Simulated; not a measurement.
# CdSe (F-43m): the host for defect calculations

Aim: the runs on the perfect crystal CdSe (F-43m) that a defect calculation needs first.

Main program and level: unnamed code; plane-wave PAW DFT, r2SCAN; relaxation of the host's cell and atoms; PAW set soft_1, in the first sound run; inputs show where later runs differ.

## Step 1: Set-up

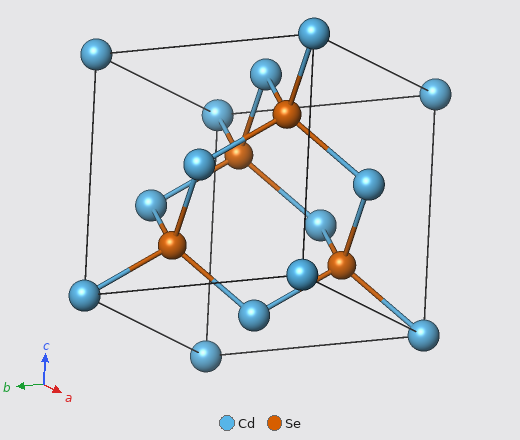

Start, viewed from a free direction; cadmium blue, selenium orange. This picture shows the conventional cell, with its axes. Bonds to atoms that aren't drawn are left out. Some periodic images of atoms are drawn too.

## Step 2: Host cell relaxation

Cell and atoms are relaxed together, until forces and stress fall under their thresholds.

Input file cell/input.yaml:

```yaml
crystal:
  lattice:
    - [0.0, 3.04, 3.04]
    - [3.04, 0.0, 3.04]
    - [3.04, 3.04, 0.0]
  atoms:
    - { symbol: Cd, position: [0.0, 0.0, 0.0] }
    - { symbol: Se, position: [0.25, 0.25, 0.25] }
basis:
  ecutwfc: 500
  xc_grid: 2
hamiltonian:
  xc: r2scan
  pseudopotentials: { kind: paw, paw: { folder: soft_1 } }
kpoints:
  mp_grid: { grid: [8, 8, 8] }
scf:
  occupations: { method: fixed }
  max_iter: 100
relax:
  f_tol: 0.005
  max_steps: 60
  cell: {}
output:
  forces: true
  stress: true
checkpoint:
  write: "../cell.run"
  compress: false
  write_wavefunctions: false
  write_every: 100000
```

Run with:

```console
$ dft run input.yaml --threads 32 --pin off --max-ram 56524MiB --backend cuda --events-out ev --progress --plain --runs-dir out --max-vram 78GiB
```

Numbers of over 12 decimals in the logs are rounded to 6 here.

What it wrote:

```text
Engine: dft, aarch64-unknown-linux-gnu
[...]
Pseudopotential: Cd, paw, valence charge 20, recommended cutoff 500 eV (meta_gga), soft_1/Cd.paw
Pseudopotential: Se, paw, valence charge 16, recommended cutoff 500 eV (meta_gga), soft_1/Se.paw
Functional definition: r2SCAN
[...]
Crystal: 2 atoms, lattice volume = 56.189 Å³
Basis set: ecut = 500 eV, 1411 PW (Γ), exchange–correlation on 64×64×64 points (8 copies of the dense FFT grid, shifted against one another)
Bands: 22, of which v1, the nominal top of the filled ones, is band 18 counted from 1 (17 counted from 0)
[...]
Space group: F-43m (ITA 216), of the structure as read, at distance tolerance 3.8e-5 Å
k-points: 29 of 512 (time reversal used)
[...]
Functional: x = r2scan, c = r2scan; τ floored in thin density (d = 2e-4 eV/Å³)
[...]
SCF 4 converged in 6 iterations: F = -13747.910932 eV  dr2 = 1.33e-11
relax step   4: F+E_penalty+E_count = -13747.91093210 eV  Δ(F+E_penalty+E_count) = -5.082e-4 eV  max|allowed force component| = 3.845e-17 eV/Å  Δτ_max = 0.0000 Å  P = -0.018 GPa  Ω = 57.707 Å³  stress [...]
basis re-selected at this cell: Δ(F+E_penalty+E_count) = -5.082e-4 eV, ΔP = +0.002 GPa vs the last step (what re-selecting the basis moved, of the pressure what is left beyond the Pulay correction tha [...]
SCF converged after 6 iterations
Free energy (F): -13747.910932 eV
[...]
Fermi energy:    6.640239 eV
--- Per-component energies (eV) ---
[...]
--- Forces (eV/Å), atoms counted from 1 ---
[...]
--- Stress (GPa, compression-positive) ---
       -0.018388      -0.000000      -0.000000
       -0.000000      -0.018388       0.000000
        0.000000       0.000000      -0.018388
  P = ⅓ Tr σ = -0.0184 GPa (-0.184 kbar)
--- Band table (eV; the first three rows and the last of 29) ---
[...]
--- Relaxed structure (3 steps of the walk, 3 accepted, 1 SCFs on fresh bases) ---
[...]
```

Wall time 2.4 s (1 × NVIDIA GB200 with 32 threads of Arm Neoverse V2, shared host); peak memory 1.1 GiB.

Relaxation path:

| step | energy less that of the first step (eV) | largest force component (eV/Å) | pressure (GPa) | volume (Å³) |
| --- | --- | --- | --- | --- |
| 1 | 0.0000 | 0.0000 | 1.44 | 56.19 |
| 2 | -0.0052 | 0.0000 | -0.43 | 58.18 |
| 3 | -0.0061 | 0.0000 | -0.02 | 57.71 |
| 4* | -0.0066 | 0.0000 | -0.02 | 57.71 |

Relaxation steps marked * repeat the geometry before them on a plane-wave basis chosen anew for their cell, so energy and pressure can jump there.

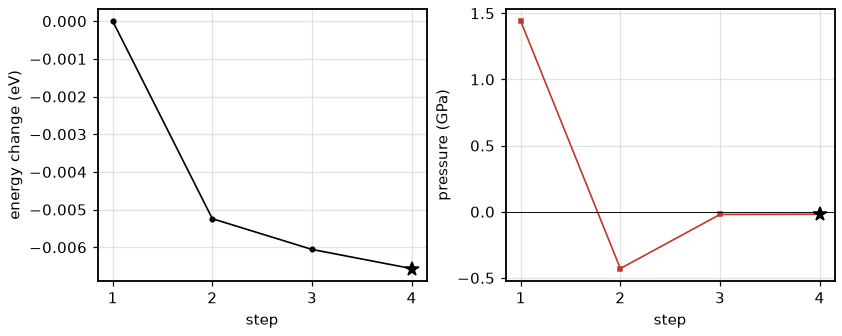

Energy and pressure along the relaxation. Stars mark steps on a basis chosen anew.

| conventional cell, symmetrised | before | after | change |
| --- | --- | --- | --- |
| a (Å) | 6.080 | 6.134 | +0.9 % |
| b (Å) | 6.080 | 6.134 | +0.9 % |
| c (Å) | 6.080 | 6.134 | +0.9 % |
| volume (Å³/atom) | 28.09 | 28.85 | +2.7 % |

Final coordinates:

```xyz
2
Lattice="0.0000 3.0671 3.0671 3.0671 0.0000 3.0671 3.0671 3.0671 0.0000" Properties=species:S:1:pos:R:3 pbc="T T T"
Cd    0.0000    0.0000    0.0000
Se    1.5336    1.5336    1.5336
```

Numbers from this step:

| Item | Value |
| --- | --- |
| pressure | -0.01839 GPa |

The relaxation ends with a pressure of -0.02 GPa.

## Step 3: Dielectric tensors of the host

The response to a uniform electric field gives the electronic dielectric tensor.

This step: plane-wave PAW DFPT, PBEsol; dielectric tensors, Born charges and zone-centre modes of the host; PAW set soft_1.

Input file eps/input.yaml:

```yaml
crystal:
  lattice:
    - [0.0, 3.0671368545, 3.0671368545]
    - [3.0671368545, 0.0, 3.0671368545]
    - [3.0671368545, 3.0671368545, 0.0]
  atoms:
    - { symbol: Cd, position: [0.0, 0.0, 0.0] }
    - { symbol: Se, position: [0.25, 0.25, 0.25] }
basis:
  ecutwfc: 420
hamiltonian:
  xc: pbesol
  pseudopotentials: { kind: paw, paw: { folder: soft_1 }, xc_functional: pbe }
kpoints:
  mp_grid: { grid: [7, 7, 7] }
scf:
  occupations: { method: fixed }
  max_iter: 100
phonons:
  method: dfpt
  dielectric: true
  rigid_motions: translations
```

What it wrote:

```text
[...]
Crystal: 2 atoms, lattice volume = 57.707 Å³
Basis set: ecut = 420 eV, 1139 PW (Γ), exchange–correlation on 60×60×60 points (8 copies of the dense FFT grid, shifted against one another)
Bands: 22, of which v1, the nominal top of the filled ones, is band 18 counted from 1 (17 counted from 0)
[...]
k-points: 64 of 343 (irreducible under 4 space group operations, time reversal used)
[...]
SCF iter   1: F=—  HF=-13610.030400 eV  |F-HF|=—  |Δ(HF+E_count)|=         —  Δρ=4.89e-2  dr2=1.44e0  ethr=3.10e-3  ⟨swp⟩=4.6  Hψ=5237  notcnv=0  defer=124
[...]
k-points: 110
[...]
SCF iter   3: F=—  HF=-13609.476179 eV  |F-HF|=—  |Δ(HF+E_count)|=   4.64e-7  Δρ=2.95e-5  dr2=2.27e-7  ethr=2.74e-9
SCF iter   4: F=-13609.476179 eV  HF=-13609.476179 eV  |F-HF|=3.71e-8  |Δ(HF+E_count)|=   1.85e-7  Δρ=8.40e-6  dr2=3.93e-8  ethr=6.32e-10
SCF 1 converged in 4 iterations: F = -13609.476179 eV  dr2 = 3.93e-8
[...]
WARN: field response: ε∞ stands inside a basis, on 10×10×10 points; the force constants stand on the 7×7×7 k-mesh, whose period is 9.19 times the interband length at k = (0.0000, 0.0000, 0.0000), dire [...]
SCF converged after 9 iterations
Free energy (F): -13609.477544 eV
[...]
Fermi energy:    6.804662 eV
[...]
--- Band table (eV; the first three rows and the last of 64) ---
[...]
--- Phonons (Γ-DFPT): 2 representative perturbations + reference, on 64 of 343 k-points (Σ response iterations 12) ---
  k mesh reduced under 4 symmetry operations, with k and −k counted as one. Each operation leaves every solved perturbation unchanged. A smaller set is not considered because the run solves the response to a homogeneous field
  ASR residual: 1.113e-4 → 0.000e0 eV/Å²; symmetrization residual: 1.349e-5 eV/Å²
  ASR residual per site (eV/Å²): 3.39e-5 1.11e-4
  Γ frequencies (cm⁻¹): 0.00 0.00 0.00 159.03 159.03 159.03
  ε∞ (high-frequency dielectric tensor):
        8.428279     0.000000     0.000000
        0.000000     8.428279     0.000000
        0.000000     0.000000     8.428279
  ε⁰ (static dielectric tensor: ions relaxed, cell fixed):
       12.202363    -0.000000    -0.000000
       -0.000000    12.202363    -0.000000
       -0.000000    -0.000000    12.202363
  ε⁰ − ε∞ (ionic part):
        3.774084    -0.000000    -0.000000
       -0.000000     3.774084    -0.000000
       -0.000000    -0.000000     3.774084
  softest optical mode at Γ: 159.03 cm⁻¹; the repairs (sum rule, projections) moved no ω² at Γ by more than (0.81 cm⁻¹)²
  Born effective charges Z* (e; rows j = field, columns β = displacement):
    site 0:
         2.27860   -0.00000   -0.00000
        -0.00000    2.27860   -0.00000
         0.00000   -0.00000    2.27860
    site 1:
        -2.27860    0.00000    0.00000
         0.00000   -2.27860    0.00000
        -0.00000    0.00000   -2.27860
  Z* charge neutrality: 2.173e-3 e pre-enforcement
  solved inside a basis spanned on kpoints, on 10×10×10 k-points transformed towards the longest dipole: ε∞ is read to err by 2.5e-2, Z* by 2.3e-2 e (field_mesh: kpoints solves on kpoints); Z* is corrected for what the basis lacks
  optical modes at Γ without the LO–TO term, one row a degenerate level:
      ω (cm⁻¹)  modes    IR ((D/Å)²/amu)
        159.03      3             7.7471
  optical modes at Γ + LO–TO along q̂ = [1.0000, 0.0000, 0.0000]:
      ω (cm⁻¹)  modes    IR ((D/Å)²/amu)
        159.03      2             5.1648
        191.35      1             2.5824
  optical modes at Γ + LO–TO along q̂ = [0.0000, 1.0000, 0.0000]:
      ω (cm⁻¹)  modes    IR ((D/Å)²/amu)
        159.03      2             5.1648
        191.35      1             2.5824
  optical modes at Γ + LO–TO along q̂ = [0.0000, 0.0000, 1.0000]:
      ω (cm⁻¹)  modes    IR ((D/Å)²/amu)
        159.03      2             5.1648
        191.35      1             2.5824
[...]
```

Wall time 8.3 s (1 × NVIDIA GB200 with 32 threads); peak memory 1.8 GiB.

Electronic dielectric tensor:

```
8.43 0.00 0.00
0.00 8.43 0.00
0.00 0.00 8.43
```

Static dielectric tensor:

```
12.20  0.00  0.00
 0.00 12.20  0.00
 0.00  0.00 12.20
```

The electronic dielectric tensor is isotropic, 8.43. The static dielectric tensor is isotropic, 12.20.

## Step 4: Primitive cell on a dense mesh

A dense mesh gives the host's converged energy, against which the supercell's sampling is tested.

This step: plane-wave PAW DFT, r2SCAN; single point of the host's primitive cell on a dense mesh; PAW set soft_1.

Input file dense/input.yaml:

```yaml
crystal:
  lattice:
    - [0.0, 3.0671368545, 3.0671368545]
    - [3.0671368545, 0.0, 3.0671368545]
    - [3.0671368545, 3.0671368545, 0.0]
  atoms:
    - { symbol: Cd, position: [0.0, 0.0, 0.0] }
    - { symbol: Se, position: [0.25, 0.25, 0.25] }
basis:
  ecutwfc: 500
  xc_grid: 2
hamiltonian:
  xc: r2scan
  pseudopotentials: { kind: paw, paw: { folder: soft_1 } }
kpoints:
  mp_grid: { grid: [8, 8, 8] }
scf:
  occupations: { method: fermi_dirac, width: 0.01 }
  max_iter: 80
```

What it wrote:

```text
[...]
Crystal: 2 atoms, lattice volume = 57.707 Å³
Basis set: ecut = 500 eV, 1459 PW (Γ), exchange–correlation on 64×64×64 points (8 copies of the dense FFT grid, shifted against one another)
Bands: 22, of which v1, the nominal top of the filled ones, is band 18 counted from 1 (17 counted from 0)
[...]
k-points: 29 of 512 (time reversal used)
[...]
SCF iter   2: F=—  HF=-13747.938048 eV  |F-HF|=—  |Δ(HF+E_count)|=   3.65e-1  Δρ=1.96e-2  dr2=1.52e-1  dr2_τ=1.80e-2  ethr=3.10e-3  ⟨swp⟩=3.0  Hψ=1334  notcnv=0
[...]
SCF iter   7: F=—  HF=-13747.910932 eV  |F-HF|=—  |Δ(HF+E_count)|=   8.67e-7  Δρ=1.80e-5  dr2=1.33e-7  dr2_τ=1.24e-8  ethr=8.99e-9  ⟨swp⟩=2.0  Hψ=1115  notcnv=0
SCF iter   8: F=-13747.910932 eV  HF=-13747.910932 eV  |F-HF|=5.31e-10  |Δ(HF+E_count)|=   3.91e-8  Δρ=1.12e-6  dr2=2.32e-10  dr2_τ=5.37e-11  ethr=2.78e-10  ⟨swp⟩=3.0  Hψ=1345  notcnv=0
SCF 1 converged in 8 iterations: F = -13747.910932 eV  dr2 = 2.32e-10
[...]
SCF converged after 8 iterations
Free energy (F): -13747.910932 eV
[...]
Fermi energy:    7.162020 eV
[...]
```

Elapsed: 1 s, on 1 × NVIDIA GB200 with 32 threads; peak memory 1 GiB.

## Step 5: Self-consistent run

This step: plane-wave PAW DFT, r2SCAN; single point of the defect-free supercell, a test of its k-points; PAW set soft_1.

System of this step: CdSe (F-43m). The cell holds 54 atoms: 27 Cd and 27 Se. Its edges and angles: a = 13.013 Å, b = 13.013 Å, c = 13.013 Å, α = 60.0°, β = 60.0°, γ = 60.0°.

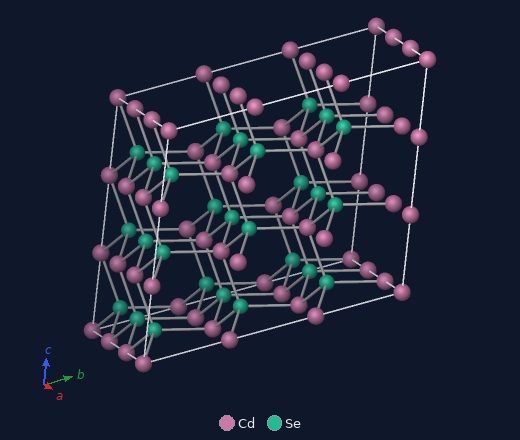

The cell of this step (cadmium pink, selenium teal). Bonds to atoms that aren't drawn are left out. Some periodic images of atoms are drawn too.

Input file pristine.sampling/input.yaml:

```yaml
crystal:
  lattice:
    - [0.0, 9.2014105635, 9.2014105635]
    - [9.2014105635, 0.0, 9.2014105635]
    - [9.2014105635, 9.2014105635, 0.0]
  atoms:
    - { symbol: Cd, position: [0.0, 0.0, 0.0] }
    - { symbol: Se, position: [0.0833333333, 0.0833333333, 0.0833333333] }
    - { symbol: Cd, position: [0.0, 0.0, 0.3333333333] }
    - { symbol: Se, position: [0.0833333333, 0.0833333333, 0.4166666667] }
    - { symbol: Cd, position: [0.0, 0.0, 0.6666666667] }
    - { symbol: Se, position: [0.0833333333, 0.0833333333, 0.75] }
    - { symbol: Cd, position: [0.0, 0.3333333333, 0.0] }
    - { symbol: Se, position: [0.0833333333, 0.4166666667, 0.0833333333] }
    - { symbol: Cd, position: [0.0, 0.3333333333, 0.3333333333] }
    - { symbol: Se, position: [0.0833333333, 0.4166666667, 0.4166666667] }
    - { symbol: Cd, position: [0.0, 0.3333333333, 0.6666666667] }
    - { symbol: Se, position: [0.0833333333, 0.4166666667, 0.75] }
    - { symbol: Cd, position: [0.0, 0.6666666667, 0.0] }
    - { symbol: Se, position: [0.0833333333, 0.75, 0.0833333333] }
    - { symbol: Cd, position: [0.0, 0.6666666667, 0.3333333333] }
    - { symbol: Se, position: [0.0833333333, 0.75, 0.4166666667] }
    - { symbol: Cd, position: [0.0, 0.6666666667, 0.6666666667] }
    - { symbol: Se, position: [0.0833333333, 0.75, 0.75] }
    - { symbol: Cd, position: [0.3333333333, 0.0, 0.0] }
    - { symbol: Se, position: [0.4166666667, 0.0833333333, 0.0833333333] }
    - { symbol: Cd, position: [0.3333333333, 0.0, 0.3333333333] }
    - { symbol: Se, position: [0.4166666667, 0.0833333333, 0.4166666667] }
    - { symbol: Cd, position: [0.3333333333, 0.0, 0.6666666667] }
    - { symbol: Se, position: [0.4166666667, 0.0833333333, 0.75] }
    - { symbol: Cd, position: [0.3333333333, 0.3333333333, 0.0] }
    - { symbol: Se, position: [0.4166666667, 0.4166666667, 0.0833333333] }
    - { symbol: Cd, position: [0.3333333333, 0.3333333333, 0.3333333333] }
    - { symbol: Se, position: [0.4166666667, 0.4166666667, 0.4166666667] }
    - { symbol: Cd, position: [0.3333333333, 0.3333333333, 0.6666666667] }
    - { symbol: Se, position: [0.4166666667, 0.4166666667, 0.75] }
    - { symbol: Cd, position: [0.3333333333, 0.6666666667, 0.0] }
    - { symbol: Se, position: [0.4166666667, 0.75, 0.0833333333] }
    - { symbol: Cd, position: [0.3333333333, 0.6666666667, 0.3333333333] }
    - { symbol: Se, position: [0.4166666667, 0.75, 0.4166666667] }
    - { symbol: Cd, position: [0.3333333333, 0.6666666667, 0.6666666667] }
    - { symbol: Se, position: [0.4166666667, 0.75, 0.75] }
    - { symbol: Cd, position: [0.6666666667, 0.0, 0.0] }
    - { symbol: Se, position: [0.75, 0.0833333333, 0.0833333333] }
    - { symbol: Cd, position: [0.6666666667, 0.0, 0.3333333333] }
    - { symbol: Se, position: [0.75, 0.0833333333, 0.4166666667] }
    - { symbol: Cd, position: [0.6666666667, 0.0, 0.6666666667] }
    - { symbol: Se, position: [0.75, 0.0833333333, 0.75] }
    - { symbol: Cd, position: [0.6666666667, 0.3333333333, 0.0] }
    - { symbol: Se, position: [0.75, 0.4166666667, 0.0833333333] }
    - { symbol: Cd, position: [0.6666666667, 0.3333333333, 0.3333333333] }
    - { symbol: Se, position: [0.75, 0.4166666667, 0.4166666667] }
    - { symbol: Cd, position: [0.6666666667, 0.3333333333, 0.6666666667] }
    - { symbol: Se, position: [0.75, 0.4166666667, 0.75] }
    - { symbol: Cd, position: [0.6666666667, 0.6666666667, 0.0] }
    - { symbol: Se, position: [0.75, 0.75, 0.0833333333] }
    - { symbol: Cd, position: [0.6666666667, 0.6666666667, 0.3333333333] }
    - { symbol: Se, position: [0.75, 0.75, 0.4166666667] }
    - { symbol: Cd, position: [0.6666666667, 0.6666666667, 0.6666666667] }
    - { symbol: Se, position: [0.75, 0.75, 0.75] }
basis:
  ecutwfc: 500
  xc_grid: 2
hamiltonian:
  xc: r2scan
  pseudopotentials: { kind: paw, paw: { folder: soft_1 } }
kpoints:
  mp_grid: { grid: [1, 1, 1], shift: [0.25, 0.25, 0.25] }
scf:
  occupations: { method: fermi_dirac, width: 0.01 }
  max_iter: 80
```

What it wrote:

```text
[...]
Crystal: 54 atoms, lattice volume = 1558.092 Å³
Basis set: ecut = 500 eV, 39597 PW (Γ), exchange–correlation on 192×192×192 points (8 copies of the dense FFT grid, shifted against one another)
Bands: 540, of which v1, the nominal top of the filled ones, is band 486 counted from 1 (485 counted from 0)
[...]
k-points: 1
[...]
SCF iter   2: F=—  HF=-371191.943810 eV  |F-HF|=—  |Δ(HF+E_count)|=    9.59e0  Δρ=2.08e-2  dr2=4.74e0  dr2_τ=3.87e-1  ethr=3.10e-3  ⟨swp⟩=3.0  Hψ=880  notcnv=0  defer=45
[...]
SCF iter   8: F=—  HF=-371191.402167 eV  |F-HF|=—  |Δ(HF+E_count)|=   2.67e-5  Δρ=7.86e-6  dr2=9.74e-7  dr2_τ=4.86e-8  ethr=1.03e-10  ⟨swp⟩=2.0  Hψ=1444  notcnv=0
SCF iter   9: F=-371191.402168 eV  HF=-371191.402168 eV  |F-HF|=2.04e-9  |Δ(HF+E_count)|=   1.01e-6  Δρ=1.69e-6  dr2=4.95e-8  dr2_τ=7.76e-10  ethr=1.00e-10  ⟨swp⟩=3.0  Hψ=1086  notcnv=0
SCF 1 converged in 9 iterations: F = -371191.402168 eV  dr2 = 4.95e-8
[...]
SCF converged after 9 iterations
Free energy (F): -371191.402168 eV
[...]
Fermi energy:    7.431039 eV
[...]
```

Run time: 2 s. Hardware: 1 × NVIDIA GB200 with 32 threads; peak memory 1.6 GiB; 4.7 s of CPU time.

This step gave:

```
energy over dense mesh : 0.04061 eV/atom
```

## Step 6: Outcome

```
primitive cell vectors, lengths                                      : 4.338, 4.338, 4.338 Å
electronic dielectric constant                                       : 8.43
static dielectric constant                                           : 12.20
gap on the k-mesh of the response run (PBEsol)                       : 0.43 eV
energy an atom at one point at (¼, ¼, ¼) less that on the dense mesh : 0.041 eV
```

What this shows: Step 2: The cell grew by 2.7 % in volume. The k-mesh can miss the band edges, so this gap is an upper bound at this level. All at zero temperature.

[Logs are printed without paths, hosts, clocks, repeated set-up lines and the standing remarks that a program may print on its own settings, such as how far it seeks lower states.]

[Hosts, paths, dates, database ids (printed as entryN), source tags and the programs' standing remarks are cut or masked in the printed files.]

[Runs of the host that timed out are not shown.]

[For some hosts the program warned that the k-mesh of the response run may be too coarse for force constants and the static dielectric constant; such warnings are not always shown.]
